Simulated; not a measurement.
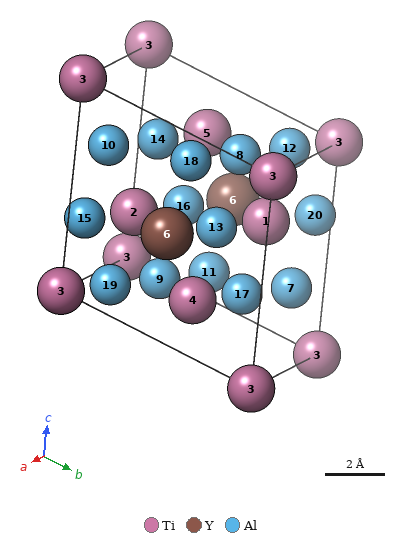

Figure 1. The structure as given in the input (spheres-only view of the cell of the calculation, seen slightly off an axis; atoms are numbered from 1 in the order of the input). An atom can appear more than once, as a periodic image.

**Geometry relaxation of YTi5Al14 (part 1 of 2)**

YTi5Al14 (defect cell, 20 atoms in the cell), computed with DFT PBE, scalar-relativistic, plane waves, PAW, no spin polarisation.

The structure derives from a Materials Project entry. It belongs to a series of runs on one base structure; here: Y on a Al site (b), charge +0, atoms relaxed at the host's cell. Figures and captions count atoms from 1; the log counts them from 0 in places.

Input file:
```yaml
crystal:
  lattice:
    - [5.7680202884, 1.9226734295, -4.311404796]
    - [-1.9226734295, 5.7680202884, 4.311404796]
    - [1.9226734295, -5.7680202884, 4.311404796]
  atoms:
    - { symbol: Ti, position: [0.4, 0.8, 0.6] }
    - { symbol: Ti, position: [0.6, 0.2, 0.4] }
    - { symbol: Ti, position: [0.0, 1.0, 0.0] }
    - { symbol: Ti, position: [0.8, 0.6, 0.2] }
    - { symbol: Ti, position: [0.2, 0.4, 0.8] }
    - { symbol: "Y", position: [1.0, 0.5, 0.5] }
    - { symbol: Al, position: [0.2, 0.9, 0.3] }
    - { symbol: Al, position: [0.6, 0.7, 0.9] }
    - { symbol: Al, position: [0.4, 0.3, 0.1] }
    - { symbol: Al, position: [0.8, 0.1, 0.7] }
    - { symbol: Al, position: [0.1, 0.45, 0.15] }
    - { symbol: Al, position: [0.3, 0.85, 0.95] }
    - { symbol: Al, position: [0.7, 0.65, 0.55] }
    - { symbol: Al, position: [0.5, 0.25, 0.75] }
    - { symbol: Al, position: [0.9, 0.05, 0.35] }
    - { symbol: Al, position: [0.3, 0.35, 0.45] }
    - { symbol: Al, position: [0.5, 0.75, 0.25] }
    - { symbol: Al, position: [0.9, 0.55, 0.85] }
    - { symbol: Al, position: [0.7, 0.15, 0.05] }
    - { symbol: Al, position: [0.1, 0.95, 0.65] }
basis:
  ecutwfc: 420
  xc_grid: 2
kpoints:
  mp_grid: { grid: [1, 1, 1], shift: [0.0, 0.0, 0.0] }
hamiltonian:
  xc: pbe
scf:
  occupations: { method: gaussian, width: 0.1 }
output:
  forces: true
  stress: false
  eigenvalues: true
relax:
  adjacent_minimum: "off"
  f_tol: 0.025
  max_steps: 45
```

Run on 4 threads of Intel Xeon @ 2.70GHz, 189 GiB of memory available, shared host.

Launch command:
```bash
dft run input.yaml --threads 4 --pin off --max-ram 10240MiB --backend cpu --events-out ev --progress --plain --runs-dir out
```

Output:
```
Engine: dft, x86_64-unknown-linux-gnu
Pseudopotentials: kind: paw
Pseudopotential: Ti, paw, valence charge 12, recommended cutoff 420 eV (normal), Ti.paw
Pseudopotential: Y, paw, valence charge 11, recommended cutoff 420 eV (normal), Y.paw
Pseudopotential: Al, paw, valence charge 3, recommended cutoff 420 eV (normal), Al.paw
Functional definition: PBE
  parameter kappa = 0.804
  parameter beta = 0.06672455060314922
  exchange = pbe_x(kappa = kappa, mu = beta*pi^2/3)
  correlation = pbe_c(beta = beta)
Crystal: 20 atoms, lattice volume = 318.757 Å³
Basis set: ecut = 420 eV, 6339 PW (Γ), exchange–correlation on 100×100×100 points (8 copies of the dense FFT grid, shifted against one another)
Bands: 77, of which v1, the nominal top of the filled ones, is band 57 counted from 1 (56 counted from 0)
Symmetry: 8 space group operations
Space group: I4/m (ITA 87), of the structure as read, at distance tolerance 6.8e-5 Å
k-points: 1
Non-local potential: Ti, projectors of the file, l = 0: 3, l = 1: 2, l = 2: 3, l = 3: 1
Non-local potential: Y, projectors of the file, l = 0: 3, l = 1: 2, l = 2: 2, l = 3: 1
Non-local potential: Al, projectors of the file, l = 0: 2, l = 1: 2, l = 2: 1
PAW form: soft (Blöchl's): semilocal exchange-correlation on the pseudo side does not see the compensation charge
PAW one-centre angular grid: Ti, 590 points (default); XC on 64 Gauss nodes
PAW one-centre angular grid: Y, 590 points (default); XC on 64 Gauss nodes
PAW one-centre angular grid: Al, 110 points (default); XC on 64 Gauss nodes
Initial density: superposition of atomic densities (neutral atoms: chi_scale 0, normalization atom), corrected by the library's trained network
Initial wavefunctions: pseudopotential atomic-orbital guess
Functional: x = pbe(κ = 0.804, μ = 0.2195149727645171), c = pbe(β = 0.06672455060314922)
SCF iter   1: F=—  HF=-23875.255333 eV  |F-HF|=—  |Δ(HF+E_count)|=         —  Δρ=1.95e-2  dr2=1.29e0  ethr=1.77e-3  ⟨swp⟩=10.0  Hψ=414  notcnv=0
preconditioner: auto → Resta (q_TF=auto, 2.295 Å⁻¹)  ε∞=12.2  [insulator: Δε(μ)=0.122 eV  Ē_g=5.002 eV  σ=0.100 eV  W_gap=0.60  n_scr=54 (ndim 8)  ℏωp=16.8 eV  f_vac=0.000  D(μ)=43.57/eV (n_scr^D=674)  ε∞_Penn≈12.2]
SCF iter   2: F=—  HF=-23875.083907 eV  |F-HF|=—  |Δ(HF+E_count)|=   1.71e-1  Δρ=8.60e-3  dr2=2.08e-1  ethr=1.15e-3  ⟨swp⟩=2.0  Hψ=103  notcnv=0  defer=10
SCF iter   3: F=—  HF=-23875.057820 eV  |F-HF|=—  |Δ(HF+E_count)|=   2.61e-2  Δρ=2.44e-3  dr2=1.54e-2  ethr=1.84e-4  ⟨swp⟩=2.0  Hψ=79  notcnv=0  defer=10
SCF iter   4: F=—  HF=-23875.056912 eV  |F-HF|=—  |Δ(HF+E_count)|=   9.07e-4  Δρ=4.66e-4  dr2=6.85e-4  ethr=1.36e-5  ⟨swp⟩=2.0  Hψ=94  notcnv=0  defer=11
SCF iter   5: F=—  HF=-23875.056906 eV  |F-HF|=—  |Δ(HF+E_count)|=   6.68e-6  Δρ=1.45e-4  dr2=9.26e-5  ethr=6.06e-7  ⟨swp⟩=2.0  Hψ=94  notcnv=0  defer=11
SCF iter   6: F=-23875.056895 eV  HF=-23875.056895 eV  |F-HF|=6.40e-7  |Δ(HF+E_count)|=   1.03e-5  Δρ=2.84e-5  dr2=2.23e-6  ethr=1.38e-8  ⟨swp⟩=11.0  Hψ=353  notcnv=0
SCF 1 converged in 6 iterations: F = -23875.056895 eV  dr2 = 2.23e-6
  greatest PAW one-centre occupation: 0.999 electrons in one spin orbital (limit 2), on the Ti atom at site 4 (counted from 0), in its partial waves of l = 0
relax step   1: F+E_penalty+E_count = -23875.05689483 eV  Δ(F+E_penalty+E_count) = +0.000e0 eV  max|allowed force component| = 1.306e0 eV/Å  Δτ_max = 0.0000 Å  (6 SCF iters, dr2 threshold 1.56e-5 eV, accepted)
Initial density: handed on by an earlier stage of this run
Initial wavefunctions: those handed on with the density
SCF iter   1: F=—  HF=-23876.529823 eV  |F-HF|=—  |Δ(HF+E_count)|=         —  Δρ=2.10e-2  dr2=4.53e0  ethr=3.10e-3  ⟨swp⟩=6.0  Hψ=236  notcnv=0  defer=7
preconditioner: auto → Resta (q_TF=auto, 2.295 Å⁻¹)  ε∞=11.6  [insulator: Δε(μ)=0.107 eV  Ē_g=5.145 eV  σ=0.100 eV  W_gap=0.50  n_scr=54 (ndim 8)  ℏωp=16.8 eV  f_vac=0.000  D(μ)=26.37/eV (n_scr^D=320)  ε∞_Penn≈11.6]
SCF iter   2: F=—  HF=-23875.889392 eV  |F-HF|=—  |Δ(HF+E_count)|=   6.40e-1  Δρ=9.67e-3  dr2=6.40e-1  ethr=3.10e-3  ⟨swp⟩=2.0  Hψ=94  notcnv=0  defer=12
preconditioner: auto → Kerker (q_TF=auto, 2.295 Å⁻¹)  [metal: Δε(μ)=0.022 eV  Ē_g=5.090 eV  σ=0.100 eV  W_gap=0.12  n_scr=54 (ndim 8)  ℏωp=16.8 eV  f_vac=0.000  D(μ)=36.36/eV (n_scr^D=530)]
SCF iter   3: F=—  HF=-23875.786785 eV  |F-HF|=—  |Δ(HF+E_count)|=   1.03e-1  Δρ=2.75e-3  dr2=3.05e-2  ethr=5.67e-4  ⟨swp⟩=2.0  Hψ=89  notcnv=0  defer=14
SCF iter   4: F=—  HF=-23875.781184 eV  |F-HF|=—  |Δ(HF+E_count)|=   5.60e-3  Δρ=8.50e-4  dr2=3.24e-3  ethr=2.70e-5  ⟨swp⟩=2.0  Hψ=90  notcnv=0  defer=14
SCF iter   5: F=—  HF=-23875.780510 eV  |F-HF|=—  |Δ(HF+E_count)|=   6.75e-4  Δρ=2.00e-4  dr2=1.36e-4  ethr=2.87e-6  ⟨swp⟩=2.0  Hψ=97  notcnv=0  defer=14
SCF iter   6: F=-23875.780486 eV  HF=-23875.780488 eV  |F-HF|=1.34e-6  |Δ(HF+E_count)|=   2.21e-5  Δρ=4.67e-5  dr2=5.69e-6  ethr=8.85e-8  ⟨swp⟩=11.0  Hψ=382  notcnv=0
SCF 2 converged in 6 iterations: F = -23875.780486 eV  dr2 = 5.69e-6
  greatest PAW one-centre occupation: 0.999 electrons in one spin orbital (limit 2), on the Ti atom at site 0 (counted from 0), in its partial waves of l = 0
relax step   2: F+E_penalty+E_count = -23875.78048630 eV  Δ(F+E_penalty+E_count) = -7.236e-1 eV  max|allowed force component| = 3.457e-1 eV/Å  Δτ_max = 0.1971 Å  (6 SCF iters, dr2 threshold 1.00e-4 eV, accepted)
iter 1 solved again at ethr=2.64e-4 eV; its pass at ethr=3.10e-3 eV (dr2=2.98e-1 eV) is discarded
SCF iter   1: F=—  HF=-23875.856620 eV  |F-HF|=—  |Δ(HF+E_count)|=         —  Δρ=5.84e-3  dr2=3.00e-1  ethr=2.64e-4  ⟨swp⟩=1.0  Hψ=243  notcnv=0  defer=14
preconditioner: auto → Kerker (q_TF=auto, 2.295 Å⁻¹)  [metal: Δε(μ)=0.030 eV  Ē_g=5.090 eV  σ=0.100 eV  W_gap=0.17  n_scr=54 (ndim 8)  ℏωp=16.8 eV  f_vac=0.000  D(μ)=35.58/eV (n_scr^D=466)]
SCF iter   2: F=—  HF=-23875.824892 eV  |F-HF|=—  |Δ(HF+E_count)|=   3.17e-2  Δρ=2.74e-3  dr2=7.84e-2  ethr=2.64e-4  ⟨swp⟩=1.0  Hψ=63  notcnv=0  defer=14
SCF iter   3: F=—  HF=-23875.811190 eV  |F-HF|=—  |Δ(HF+E_count)|=   1.37e-2  Δρ=7.71e-4  dr2=4.17e-3  ethr=6.94e-5  ⟨swp⟩=2.0  Hψ=82  notcnv=0  defer=14
SCF iter   4: F=—  HF=-23875.810426 eV  |F-HF|=—  |Δ(HF+E_count)|=   7.64e-4  Δρ=2.12e-4  dr2=1.97e-4  ethr=3.69e-6  ⟨swp⟩=2.0  Hψ=105  notcnv=0  defer=14
iter 5 did not close the SCF: its close was put off for the readings that it lacked (scf_convergence_deferred on its scf_iter line)
SCF iter   5: F=-23875.810395 eV  HF=-23875.810398 eV  |F-HF|=2.63e-6  |Δ(HF+E_count)|=   2.86e-5  Δρ=4.06e-5  dr2=6.58e-6  ethr=1.74e-7  ⟨swp⟩=2.0  Hψ=96  notcnv=0  defer=14
SCF iter   6: F=-23875.810397 eV  HF=-23875.810397 eV  |F-HF|=9.72e-8  |Δ(HF+E_count)|=   5.24e-7  Δρ=8.89e-6  dr2=2.57e-7  ethr=5.82e-9  ⟨swp⟩=9.0  Hψ=370  notcnv=0
SCF 3 converged in 6 iterations: F = -23875.810397 eV  dr2 = 2.57e-7
relax step   3: F+E_penalty+E_count = -23875.81039694 eV  Δ(F+E_penalty+E_count) = -2.991e-2 eV  max|allowed force component| = 2.649e-1 eV/Å  Δτ_max = 0.0532 Å  (6 SCF iters, dr2 threshold 7.47e-6 eV, accepted)
SCF iter   1: F=—  HF=-23875.878733 eV  |F-HF|=—  |Δ(HF+E_count)|=         —  Δρ=3.22e-3  dr2=1.24e-1  ethr=1.28e-3  ⟨swp⟩=3.0  Hψ=154  notcnv=0  defer=10
preconditioner: auto → Kerker (q_TF=auto, 2.295 Å⁻¹)  [metal: Δε(μ)=0.021 eV  Ē_g=5.066 eV  σ=0.100 eV  W_gap=0.12  n_scr=54 (ndim 8)  ℏωp=16.8 eV  f_vac=0.000  D(μ)=36.05/eV (n_scr^D=530)]
SCF iter   2: F=—  HF=-23875.870205 eV  |F-HF|=—  |Δ(HF+E_count)|=   8.53e-3  Δρ=1.49e-3  dr2=3.26e-2  ethr=1.10e-4  ⟨swp⟩=1.0  Hψ=89  notcnv=0  defer=10
SCF iter   3: F=—  HF=-23875.866602 eV  |F-HF|=—  |Δ(HF+E_count)|=   3.60e-3  Δρ=3.60e-4  dr2=7.31e-4  ethr=2.88e-5  ⟨swp⟩=2.0  Hψ=83  notcnv=0  defer=10
SCF iter   4: F=—  HF=-23875.866477 eV  |F-HF|=—  |Δ(HF+E_count)|=   1.25e-4  Δρ=1.41e-4  dr2=9.04e-5  ethr=6.47e-7  ⟨swp⟩=2.0  Hψ=93  notcnv=0  defer=10
iter 5 did not close the SCF: its close was put off for the readings that it lacked (scf_convergence_deferred on its scf_iter line)
SCF iter   5: F=-23875.866458 eV  HF=-23875.866460 eV  |F-HF|=1.68e-6  |Δ(HF+E_count)|=   1.68e-5  Δρ=2.44e-5  dr2=2.87e-6  ethr=8.00e-8  ⟨swp⟩=2.0  Hψ=85  notcnv=0  defer=10
SCF iter   6: F=-23875.866459 eV  HF=-23875.866459 eV  |F-HF|=6.04e-8  |Δ(HF+E_count)|=   3.21e-7  Δρ=6.97e-6  dr2=1.57e-7  ethr=2.54e-9  ⟨swp⟩=9.0  Hψ=325  notcnv=0
SCF 4 converged in 6 iterations: F = -23875.866459 eV  dr2 = 1.57e-7
relax step   4: F+E_penalty+E_count = -23875.86645931 eV  Δ(F+E_penalty+E_count) = -5.606e-2 eV  max|allowed force component| = 4.400e-2 eV/Å  Δτ_max = 0.0463 Å  (6 SCF iters, dr2 threshold 4.92e-6 eV, accepted)
SCF iter   1: F=—  HF=-23875.867856 eV  |F-HF|=—  |Δ(HF+E_count)|=         —  Δρ=5.54e-4  dr2=1.69e-3  ethr=1.82e-5  ⟨swp⟩=2.0  Hψ=131  notcnv=0  defer=6
preconditioner: auto → Kerker (q_TF=auto, 2.295 Å⁻¹)  [metal: Δε(μ)=0.008 eV  Ē_g=5.070 eV  σ=0.100 eV  W_gap=0.05  n_scr=54 (ndim 8)  ℏωp=16.8 eV  f_vac=0.000  D(μ)=37.08/eV (n_scr^D=530)]
SCF iter   2: F=—  HF=-23875.867726 eV  |F-HF|=—  |Δ(HF+E_count)|=   1.30e-4  Δρ=2.63e-4  dr2=3.66e-4  ethr=1.50e-6  ⟨swp⟩=1.0  Hψ=89  notcnv=0  defer=6
SCF iter   3: F=—  HF=-23875.867716 eV  |F-HF|=—  |Δ(HF+E_count)|=   1.04e-5  Δρ=4.26e-5  dr2=6.22e-6  ethr=3.24e-7  ⟨swp⟩=2.0  Hψ=77  notcnv=0  defer=6
SCF iter   4: F=—  HF=-23875.867670 eV  |F-HF|=—  |Δ(HF+E_count)|=   4.51e-5  Δρ=1.74e-5  dr2=1.07e-6  ethr=5.50e-9  ⟨swp⟩=3.0  Hψ=95  notcnv=0  defer=6
iter 5 did not close the SCF: its close was put off for the readings that it lacked (scf_convergence_deferred on its scf_iter line)
SCF iter   5: F=-23875.867670 eV  HF=-23875.867670 eV  |F-HF|=2.75e-8  |Δ(HF+E_count)|=   1.67e-7  Δρ=3.64e-6  dr2=4.09e-8  ethr=9.44e-10  ⟨swp⟩=2.0  Hψ=81  notcnv=0  defer=6
SCF iter   6: F=-23875.867670 eV  HF=-23875.867670 eV  |F-HF|=3.29e-9  |Δ(HF+E_count)|=   7.80e-9  Δρ=1.13e-6  dr2=5.11e-9  ethr=3.62e-11  ⟨swp⟩=7.0  Hψ=298  notcnv=0
SCF 5 converged in 6 iterations: F = -23875.867670 eV  dr2 = 5.11e-9
relax step   5: F+E_penalty+E_count = -23875.86767032 eV  Δ(F+E_penalty+E_count) = -1.211e-3 eV  max|allowed force component| = 7.315e-3 eV/Å  Δτ_max = 0.0052 Å  (6 SCF iters, accepted)
```

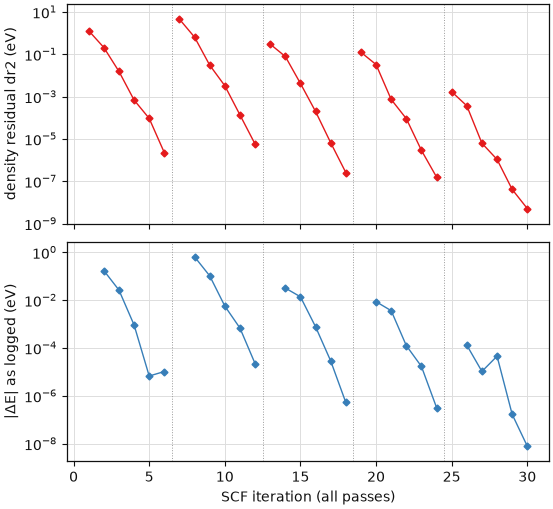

Figure 2. Convergence of the self-consistent field: density residual dr2 and size of the energy change against the SCF iteration. The dotted lines part the SCF passes of the relaxation: geometry steps, rejected trials and re-solves on a re-selected basis. The 5 passes take 6 iterations each, 30 in all.

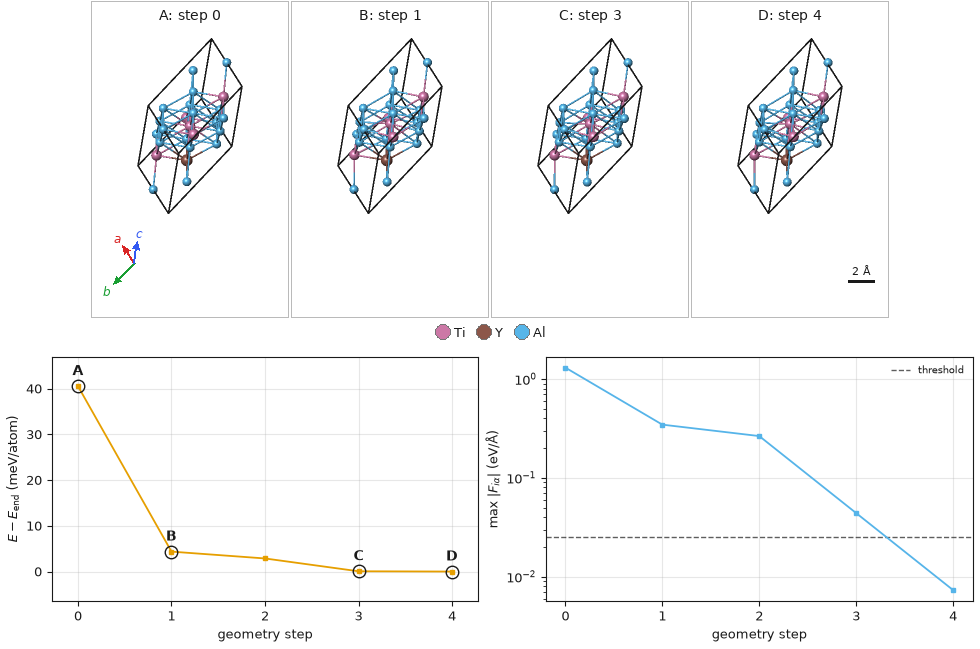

Figure 3. Frames of the relaxation (ball-and-stick view of the cell of the calculation (origin shifted), seen at an oblique angle) above the curves, on which the letters mark them (the first geometry is step 0 here and step 1 in the log).
